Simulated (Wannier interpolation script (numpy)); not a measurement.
# Spin Hall conductivity of LaZn

LaZn (space group Pm3̄m, No. 221); a = 3.750 Å. The run is a PBE calculation with spin–orbit coupling in the unnamed code; Wannier functions (4 × 4 × 4 k-points) carry it to the 68 × 68 × 68 points of the sum, with Fermi occupations at 300 K. σ^z_xy is the flow along x of spin along z, driven by a field along y. Values are in (ħ/e) S/cm and double in the other common unit, ħ/2e. In this cubic crystal one number holds for every such set of perpendicular axes, up to the sign.

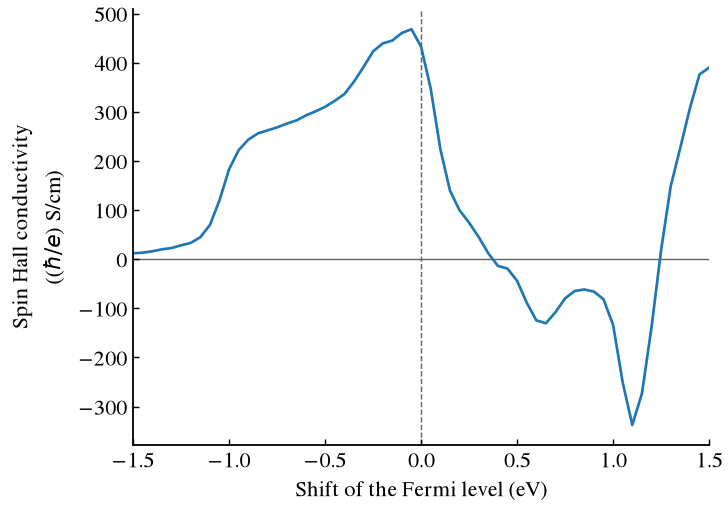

The spin Hall conductivity of the neutral crystal, at zero shift, is 432 (ħ/e) S/cm. A shift by up to 0.1 eV either way takes it anywhere between 225 and 468 (ħ/e) S/cm. The sign changes at about +0.35 and +1.25 eV. Other potentials or Wannier functions can move such values by a tenth or more. Small kinks in the curve can come from the finite mesh. Shifting the Fermi level leaves the bands as they are, which real doping does only roughly. What impurities add to the effect isn't part of this sum. Whether LaZn has this structure at room temperature isn't tested here.

The run (Wannier interpolation script, sums over meshes up to 68×68×68, PBE, spin-orbit, LaZn, 2 atoms, k-mesh 4×4×4, cutoff 420 eV) took 72 s on 4 threads of Arm Neoverse V1, shared host. The earlier runs whose files it reads are not counted.
